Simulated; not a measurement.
# Phonons of LiH, coloured by their Grüneisen parameters

LiH, cubic, space group Fm3̄m (No. 225); a = 3.878 Å. Phonons computed with PBE+D3(BJ) in Quantum ESPRESSO and phonopy from the forces in 4 × 4 × 4 supercells with displaced atoms.

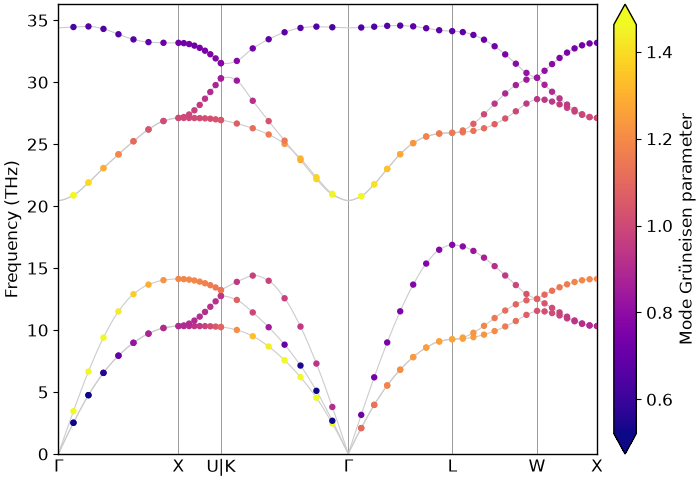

The Grüneisen parameter of a mode, −d ln ω / d ln V, tells how its frequency responds to a change of volume; here it comes from phonons at 98.0 and 102.0 % of the volume. Apart from Γ itself it runs on this path from 0.38 (between Γ and X, about 12 % of the way from Γ, 2.52 THz) to 1.58 (between Γ and K, about 37 % of the way from Γ, 6.20 THz). All the modes shown soften when the crystal expands.

Wall times in the study that this comes from, which may hold more runs than are used here (PBE+D3(BJ), LiH, cutoff 45 Ry), on shared hosts:

| program | run | atoms | k-mesh | supercell | hardware | runs | wall time |
| --- | --- | --- | --- | --- | --- | --- | --- |
| Quantum ESPRESSO's pw.x | SCF | 2 | 8×8×8 | – | 8 MPI ranks of Arm Neoverse V1 | 1 | 1.1 s |
| Quantum ESPRESSO's pw.x | cell relaxation | 2 | 10×10×10 | – | 8 MPI ranks of Arm Neoverse V1 | 1 | 3.4 s |
| Quantum ESPRESSO's pw.x | SCF | 2 | 12×12×12 | – | 8 MPI ranks of Arm Neoverse V1 | 6 | 1.2 to 1.3 s each |
| Quantum ESPRESSO's ph.x | phonons by linear response | 2 | 12×12×12 | – | 8 MPI ranks of Arm Neoverse V1 | 6 | 7.8 to 8 s each |
| Quantum ESPRESSO's pw.x | SCF | 128 in the unit cell | 2×2×2 | 4×4×4 | 4 MPI ranks of Arm Neoverse V1 | 7 | 13 to 17 min each |
| Quantum ESPRESSO's d3hess.x | Hessian of the dispersion term | 2 | 12×12×12 | – | 1 thread of Arm Neoverse V1 | 4 | 2.5 to 2.7 s each |

Each time is that of one step. Some steps read the files of earlier runs, which need not all be listed here.

[This study's Quantum ESPRESSO runs used version 7.5.]
